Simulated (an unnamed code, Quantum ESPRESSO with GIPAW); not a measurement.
# How the field shapes the ¹⁷O line of BaAl₂Si₂O₈

BaAl₂Si₂O₈ (space group P3̄m1, No. 164). Shieldings were computed by the GIPAW method with PBEsol in Quantum ESPRESSO, after the atoms had been relaxed in the given cell. The field gradients at the nuclei come from a PBEsol calculation by the unnamed code on the same atoms. ¹⁷O has spin 5/2. Drawn is its central transition under fast spinning, to second order in the quadrupolar coupling, with 1.8 ppm of broadening; dotted lines mark the isotropic shifts.

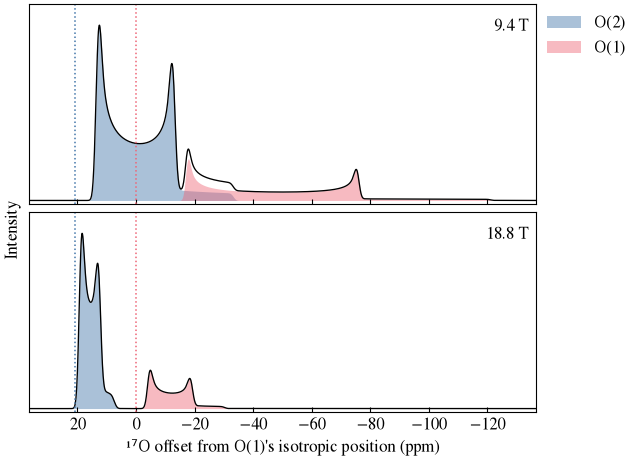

| site | neighbours | atoms in the computed cell | offset (ppm) | C_Q (MHz) | η |
| --- | --- | --- | --- | --- | --- |
| O(2) | the bridge Al–O–Si (angle 133°) | 6 | 20.9 | 3.26 | 0.04 |
| O(1) | the bridge Al–O–Si (angle 180°) | 2 | 0.0 | 4.88 | 0.00 |

The steps and horns of the line aren't separate sites; they belong to crystallites turned differently against the field. In silica, couplings of ¹⁷O computed this way come out about a tenth above measured ones. The second-order effect pulls the line to the right of its isotropic position, the centre of gravity of O(1) by 48.5 ppm at 9.4 T and by 12.1 ppm at 18.8 T. In ppm it falls with the square of the field, so the width shrinks by the same factor, 4.0. The structure is taken as given: this run doesn't tell whether it is the form that the compound takes at room conditions.

Measured cost of this study's runs, whether or not they are used above (PBEsol, BaAl2Si2O8, 13 atoms, k-mesh 4×4×3), on shared hosts:

| program | run | cutoff | hardware | wall time |
| --- | --- | --- | --- | --- |
| unnamed code | SCF and fields at the nuclei | 420 eV | 4 threads of Arm Neoverse V2 | 1.2 s |

Each time is that of one step. Some steps read the files of earlier runs, which need not all be listed here.

[This study's Quantum ESPRESSO runs used a patched development version (8.0dev).]
